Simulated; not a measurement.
# C₂H₆N₂Si: one molecule under many settings, part 2 of 2

Gaussian basis; the settings change from run to run. The steps go on from the part before.

### 6 CAM-B3LYP/cc-pVDZ

This run has D3(BJ) dispersion, relativity set to scalar, high accuracy, the search for lower states set to full.

in.yaml reads:

```yaml
crystal:
  periodic: [false, false, false]
  atoms:
    - {symbol: N, position_ang: [-0.171901, 0.802128, 1.874642]}
    - {symbol: Si, position_ang: [-0.292449, -0.223228, 0.529567]}
    - {symbol: C, position_ang: [-0.808620, 0.360386, -1.128722]}
    - {symbol: C, position_ang: [0.338913, -0.195912, -1.578423]}
    - {symbol: N, position_ang: [1.142216, -0.565902, -0.485855]}
    - {symbol: H, position_ang: [-0.204428, 0.459252, 2.818883]}
    - {symbol: H, position_ang: [0.182862, 1.741355, 1.813551]}
    - {symbol: H, position_ang: [-0.889740, -1.481484, 1.043807]}
    - {symbol: H, position_ang: [-1.592090, 0.823962, -1.703410]}
    - {symbol: H, position_ang: [0.677717, -0.362562, -2.600504]}
    - {symbol: H, position_ang: [1.682919, -1.414993, -0.562834]}
basis:
  gaussian: {orbitals: cc-pVDZ}
hamiltonian: {xc: {name: CAM-B3LYP}, dispersion: d3bj, pseudopotentials: {relativity: scalar}}
accuracy: high
scf: {lower_state_search: full}
output: {forces: true}
```

The run is started by

```bash
$ dft run in.yaml --threads 4 --pin off --events-out ev --progress --plain --max-ram 10444MiB
```

Log, cut to the lines that bear on the results:

```text
Functional definition: CAM-B3LYP
  name "CAM-B3LYP"
  cite "Yanai, Tew & Handy, Chem. Phys. Lett. 393, 51 (2004) doi:10.1016/j.cplett.2004.06.011"
  cite "Iikura, Tsuneda, Yanai & Hirao, J. Chem. Phys. 115, 3540 (2001) doi:10.1063/1.1383587"
  cite "Becke, Phys. Rev. A 38, 3098 (1988) doi:10.1103/PhysRevA.38.3098"
  cite "Lee, Yang & Parr, Phys. Rev. B 37, 785 (1988) doi:10.1103/PhysRevB.37.785"
  cite "Vosko, Wilk & Nusair, Can. J. Phys. 58, 1200 (1980) doi:10.1139/p80-159"
[...]
  # Exact exchange under (alpha + beta erf(omega r))/r, Becke's under what is left of 1/r.
[...]
2489 factors; integrals over basis functions are off by at most 3.9e-9 eV
475 factors; integrals over basis functions are off by at most 2.1e-9 eV
[...]
mean field -13043.69645927 eV, -479.3470035433 hartree, gradient 3.3e-8 eV, S^2 0.000000; 0 other end points of the search recorded, 0 dependent functions left out
[...]
Atom 1 at    -0.292449    -0.223228     0.529567 Å, force    -0.360308    -0.267140     0.319229 eV/Å
Atom 2 at    -0.808620     0.360386    -1.128722 Å, force     0.083475    -0.040342    -0.022963 eV/Å
Atom 3 at     0.338913    -0.195912    -1.578423 Å, force    -0.000524     0.041932    -0.262770 eV/Å
Atom 4 at     1.142216    -0.565902    -0.485855 Å, force     0.302694     0.161499    -0.076963 eV/Å
Atom 5 at    -0.204428     0.459252     2.818883 Å, force     0.013646    -0.110662     0.323221 eV/Å
Atom 6 at     0.182862     1.741355     1.813551 Å, force     0.128418     0.315094    -0.022563 eV/Å
Atom 7 at    -0.889740    -1.481484     1.043807 Å, force    -0.070053    -0.095793     0.047746 eV/Å
Atom 8 at    -1.592090     0.823962    -1.703410 Å, force    -0.225162     0.134531    -0.176545 eV/Å
Atom 9 at     0.677717    -0.362562    -2.600504 Å, force     0.086791    -0.024927    -0.266515 eV/Å
Atom 10 at     1.682919    -1.414993    -0.562834 Å, force     0.149030    -0.272241    -0.039792 eV/Å
Dipole moment:     0.151573    -0.059449     0.182526 e Å
```

Wall time 5 s (4 threads, shared host).

Largest force 0.551 eV/Å, dipole 1.17 D.

### 7 r2SCAN50/STO-3G

Edit in.yaml of step 6 so:

```diff
@@ -15,6 +15,3 @@
 basis:
-  gaussian: {orbitals: cc-pVDZ}
-hamiltonian: {xc: {name: CAM-B3LYP}, dispersion: d3bj, pseudopotentials: {relativity: scalar}}
-accuracy: high
-scf: {lower_state_search: full}
-output: {forces: true}
+  gaussian: {orbitals: STO-3G}
+hamiltonian: {xc: {name: r2SCAN50}}
```

Launched as before.

Log, cut to the lines that bear on the results:

```text
Functional definition: r2SCAN50
  name "r2SCAN50"
  cite "Bursch, Neugebauer, Ehlert & Grimme, J. Chem. Phys. 156, 134105 (2022) doi:10.1063/5.0086040"
  cite "Furness, Kaplan, Ning, Perdew & Sun, J. Phys. Chem. Lett. 11, 8208 (2020) doi:10.1021/acs.jpclett.0c02405"
  cite "Furness, Kaplan, Ning, Perdew & Sun, J. Phys. Chem. Lett. 11, 9248 (2020) doi:10.1021/acs.jpclett.0c03077"
  parent r2scan
[...]
457 factors; integrals over basis functions are off by at most 4.1e-5 eV
[...]
mean field -12868.40534745 eV, -472.9051740002 hartree, gradient 2.2e-5 eV, S^2 0.000000; 0 other end points of the search recorded, 0 dependent functions left out
reference -12868.40535130 eV, -472.9051741418 hartree; 23, 23 occupied and 12, 12 virtual orbitals, 457 factors
Total energy: -12868.40535130 eV, -472.9051741418 hartree
```

Wall time 0.85 s (4 threads, shared host).

### 8 MP2/def2-TZVPD

Set apart from the defaults: multiplicity 3, finite nuclei.

Edit in.yaml of step 7 so:

```diff
@@ -15,3 +15,6 @@
 basis:
-  gaussian: {orbitals: STO-3G}
-hamiltonian: {xc: {name: r2SCAN50}}
+  gaussian: {orbitals: def2-TZVPD, nuclear_model: gaussian}
+magnetization: {spin_polarized: true, initial_magnetization: 2}
+hamiltonian: {xc: {name: HF}}
+correlation: {method: mp2}
+output: {forces: true}
```

The command is unchanged.

Log, cut to the lines that bear on the results:

```text
Functional definition: HF
  name "HF"
  cite "Fock, Z. Phys. 61, 126 (1930) doi:10.1007/BF01340294"
  parent pbe
[...]
1660 factors; integrals over basis functions are off by at most 1.4e-3 eV
[...]
mean field -12981.12268047 eV, -477.0474595862 hartree, gradient 2.0e-6 eV, S^2 2.028844; 2 other end points of the search recorded, 0 dependent functions left out
9 core orbitals not correlated: weight in the atoms' cores, before any rotation towards them, 1.000 or more for the frozen orbitals, at most 0.000 for the correlated occupied ones
reference -12981.12268047 eV, -477.0474595862 hartree; 15, 13 occupied and 221, 223 virtual orbitals, 1660 factors
second order -21.89299872 eV of doubles, -0.00000000 eV of singles
[...]
Total energy: -13003.01567919 eV, -477.8520124496 hartree
Atom 0 at    -0.171901     0.802128     1.874642 Å, force     0.009194    -0.025652    -0.036072 eV/Å
Atom 1 at    -0.292449    -0.223228     0.529567 Å, force    -0.641249     0.019433     0.663437 eV/Å
Atom 2 at    -0.808620     0.360386    -1.128722 Å, force    -4.701575     2.638665     3.318199 eV/Å
Atom 3 at     0.338913    -0.195912    -1.578423 Å, force     6.593301    -2.887318    -4.830994 eV/Å
Atom 4 at     1.142216    -0.565902    -0.485855 Å, force    -1.777843     0.132766     0.021066 eV/Å
Atom 5 at    -0.204428     0.459252     2.818883 Å, force    -0.037421    -0.063899     0.175969 eV/Å
Atom 6 at     0.182862     1.741355     1.813551 Å, force     0.041017     0.130892    -0.001048 eV/Å
Atom 7 at    -0.889740    -1.481484     1.043807 Å, force     0.062340     0.004917     0.213996 eV/Å
Atom 8 at    -1.592090     0.823962    -1.703410 Å, force    -0.033301    -0.048673     0.114754 eV/Å
Atom 9 at     0.677717    -0.362562    -2.600504 Å, force    -0.054338    -0.045848     0.342442 eV/Å
Atom 10 at     1.682919    -1.414993    -0.562834 Å, force     0.539876     0.144718     0.018250 eV/Å
Dipole moment:     0.156748    -0.069986     0.257264 e Å
```

It took 23 s on 4 threads, shared host; peak memory 1.1 GiB.

Largest force 8.669 eV/Å, dipole 1.49 D, ⟨S²⟩ 2.029.

### 9 HF/def2-mTZVPP

Set apart from the defaults: a grid of angular degree 47.

Edit in.yaml of step 8 so:

```diff
@@ -15,6 +15,3 @@
 basis:
-  gaussian: {orbitals: def2-TZVPD, nuclear_model: gaussian}
-magnetization: {spin_polarized: true, initial_magnetization: 2}
+  gaussian: {orbitals: def2-mTZVPP, final_grid: {core_spheres: 20, valence_spheres: 16, degree: 47}}
 hamiltonian: {xc: {name: HF}}
-correlation: {method: mp2}
-output: {forces: true}
```

Launched as before.

Log:

```text
Functional definition: HF
  name "HF"
  cite "Fock, Z. Phys. 61, 126 (1930) doi:10.1007/BF01340294"
  parent pbe
  exchange = exact_x
  correlation = 0
1517 factors; their error is unknown
mean field evaluation 1: about -12978.7804 eV, gradient 4.5e1 eV
mean field evaluation 2: about -12982.2605 eV, gradient 2.1e1 eV
mean field evaluation 4: about -12983.2347 eV, gradient 9.1e-1 eV
mean field evaluation 8: about -12983.5850 eV, gradient 3.6e-1 eV
mean field -12983.58525100 eV, -477.1379573842 hartree, gradient 6.4e-5 eV, S^2 0.000000; 0 other end points of the search recorded, 0 dependent functions left out
reference -12983.58525100 eV, -477.1379573842 hartree; 23, 23 occupied and 120, 120 virtual orbitals, 1517 factors
Total energy: -12983.58525100 eV, -477.1379573842 hartree
```

Wall time 0.5 s (4 threads, shared host).

### 10 PBE0/6-31G*

This run has atoms shaken by 0.15 Å, D3(BJ) with three-body dispersion, relativity set to scalar, high accuracy.

in.yaml reads:

```yaml
crystal:
  periodic: [false, false, false]
  atoms:
    - {symbol: N, position_ang: [-0.150060, 1.078166, 2.093923]}
    - {symbol: Si, position_ang: [-0.427064, -0.200469, 0.545024]}
    - {symbol: C, position_ang: [-0.536879, 0.325434, -1.398250]}
    - {symbol: C, position_ang: [0.247247, -0.411028, -1.429741]}
    - {symbol: N, position_ang: [1.202599, -0.470511, -0.663886]}
    - {symbol: H, position_ang: [-0.157693, 0.549828, 2.567644]}
    - {symbol: H, position_ang: [0.140202, 1.809985, 2.152305]}
    - {symbol: H, position_ang: [-0.909636, -1.338986, 0.890390]}
    - {symbol: H, position_ang: [-1.485859, 0.709204, -1.534385]}
    - {symbol: H, position_ang: [0.509559, -0.163862, -2.569008]}
    - {symbol: H, position_ang: [1.718875, -1.481989, -0.426634]}
basis:
  gaussian: {orbitals: "6-31G*"}
hamiltonian: {xc: {name: PBE0}, dispersion: d3bjatm, pseudopotentials: {relativity: scalar}}
accuracy: high
output: {forces: true}
```

Same command.

Log, cut to the lines that bear on the results:

```text
Functional definition: PBE0
  name "PBE0"
  cite "Adamo & Barone, J. Chem. Phys. 110, 6158 (1999) doi:10.1063/1.478522"
  cite "Perdew, Burke & Ernzerhof, Phys. Rev. Lett. 77, 3865 (1996) doi:10.1103/PhysRevLett.77.3865"
  parent pbe
[...]
2132 factors; integrals over basis functions are off by at most 3.6e-9 eV
[...]
mean field -13019.89350910 eV, -478.4722612585 hartree, gradient 6.7e-8 eV, S^2 0.000000; 0 other end points of the search recorded, 0 dependent functions left out
[...]
reference -13019.89351156 eV, -478.4722613489 hartree; 23, 23 occupied and 68, 68 virtual orbitals, 2132 factors
Total energy: -13020.09353688 eV, -478.4796121439 hartree
Relativity: scalar
Atom 0 at    -0.150060     1.078166     2.093923 Å, force    -9.167902     5.089563   -31.732614 eV/Å
Atom 1 at    -0.427064    -0.200469     0.545024 Å, force     4.968818    10.117710    -0.608515 eV/Å
Atom 2 at    -0.536879     0.325434    -1.398250 Å, force   -26.886177    20.090197     6.981918 eV/Å
Atom 3 at     0.247247    -0.411028    -1.429741 Å, force    18.546838   -17.066129   -13.999189 eV/Å
Atom 4 at     1.202599    -0.470511    -0.663886 Å, force     8.496904    -5.709301    11.111989 eV/Å
Atom 5 at    -0.157693     0.549828     2.567644 Å, force     0.077367   -28.532724    28.676408 eV/Å
Atom 6 at     0.140202     1.809985     2.152305 Å, force     8.152774    19.787639     1.306791 eV/Å
Atom 7 at    -0.909636    -1.338986     0.890390 Å, force    -2.169421    -5.245450     2.288686 eV/Å
Atom 8 at    -1.485859     0.709204    -1.534385 Å, force    -1.168493     0.807897    -2.196937 eV/Å
Atom 9 at     0.509559    -0.163862    -2.569008 Å, force     0.753262    -2.359403    -0.353286 eV/Å
Atom 10 at     1.718875    -1.481989    -0.426634 Å, force    -1.603970     3.019999    -1.475250 eV/Å
Dipole moment:    -0.262058    -0.348841     0.170545 e Å
```

Wall time 3.6 s (4 threads, shared host).

Largest force 40.453 eV/Å, dipole 2.25 D.

### 11 All runs side by side

```csv
level,charge,multiplicity,geometry,functions,energy (eV),time
LC-wPBE/pcseg-2,0,1,relaxed,238,-13026.404,2.2 s
r2SCAN/cc-pVTZ-DK,0,1,scaled,238,-13035.437,2.2 s
PBE-QIDH/ANO-RCC-VTZP,0,1,relaxed,238,-13038.835,11 s
BLYP/def2-SVPD,0,1,shaken,152,-13018.233,2.1 s
CAM-B3LYP/cc-pVDZ,0,1,relaxed,104,-13043.885,5 s
r2SCAN50/STO-3G,0,1,relaxed,35,-12868.405,0.85 s
MP2/def2-TZVPD,0,3,relaxed,245,-13003.016,23 s
HF/def2-mTZVPP,0,1,relaxed,143,-12983.585,0.5 s
PBE0/6-31G*,0,1,shaken,91,-13020.094,3.6 s
```

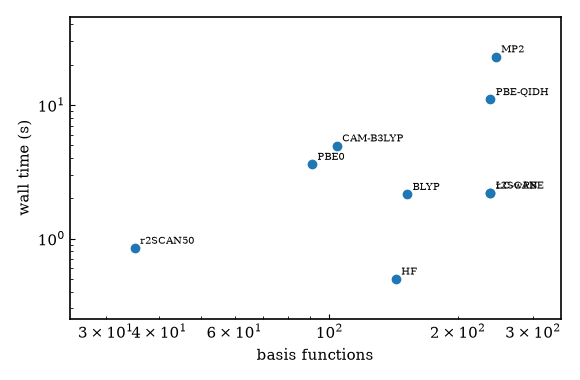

Wall time against the number of basis functions (shared host).

### 12 Outcome

This closing draws on all 2 parts.

| quantity | value |
| --- | --- |
| runs | 9 |
| quickest | HF/def2-mTZVPP, 0.5 s |
| slowest | MP2/def2-TZVPD, 23 s |
| spread of total energies, same state and geometry | 175.5 eV |

What this shows: MP2/def2-TZVPD took 46 times as long as HF/def2-mTZVPP. The jobs differ in tasks and options as well as level. Total energies at one charge and spin differ by 175 eV between levels, so only differences within one level mean anything. Some of these runs are scalar-relativistic and others not, which shifts the totals of all-electron atoms past neon by eV; core potentials, where a basis has them, take the core out of the total altogether. At the PBE0-D4/def2-TZVP geometry and in the same state, runs without warnings or point charges leave forces up to 0.55 eV/Å (CAM-B3LYP/cc-pVDZ), against 40.5 eV/Å where the atoms were moved.
